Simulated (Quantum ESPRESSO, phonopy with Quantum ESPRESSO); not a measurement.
Below: the phonon branches of SiC, space group F-43m.

Computed with phonopy with Quantum ESPRESSO 4.10.0 / 7.5: DFT PBE, scalar-relativistic, plane waves, GBRV ultrasoft pseudopotentials. Run with cutoff 45 Ry, 9×9×9 k-mesh, fixed occupations, 3×3×3 supercell, supercell k mesh 3×3×3, displacement 0.02 Å.

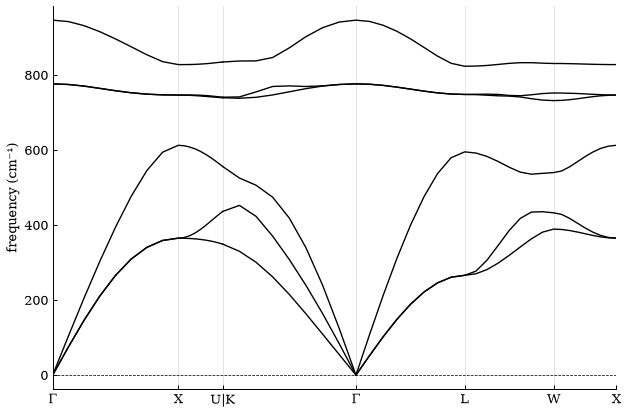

Phonon branches along the path.

What does this show?

With 2 atoms in the cell there are 6 branches, three of them acoustic and zero at Γ. The masses differ by a factor of 2.3 (Si against C): the 3 top branches, three for each C, split off, and on this path no mode lies between 613 and 732 cm⁻¹. The highest branch reaches 946 cm⁻¹ on this path, at Γ. No branch goes imaginary on this path.

Wall times in the study that this comes from, which may hold more runs than are used here (PBE, SiC, cutoff 45 Ry), on shared hosts:

| program | run | atoms | k-mesh | supercell | hardware | wall time |
| --- | --- | --- | --- | --- | --- | --- |
| Quantum ESPRESSO's pw.x | SCF | 2 | 8×8×8 | – | 8 MPI ranks of Arm Neoverse V2 | 1.2 s |
| Quantum ESPRESSO's pw.x | cell relaxation | 2 | 10×10×10 | – | 8 MPI ranks of Arm Neoverse V2 | 4.1 s |
| Quantum ESPRESSO's pw.x | SCF | 2 | 12×12×12 | – | 8 MPI ranks of Arm Neoverse V2 | 1.9 s |
| Quantum ESPRESSO's ph.x | phonons by linear response | 2 | 12×12×12 | – | 8 MPI ranks of Arm Neoverse V2 | 13 s |
| Quantum ESPRESSO's pw.x | SCF | 54 in the unit cell | 3×3×3 | 3×3×3 | 4 MPI ranks of Arm Neoverse V2 | 8.5 min |

Each time is that of one step. Some steps read the files of earlier runs, which need not all be listed here.

[Hosts, paths, dates, database ids (printed as entryN), source tags and the programs' standing remarks are cut or masked in the printed files.]

[A step with changed settings may run another functional than the one named; its input shows which.]
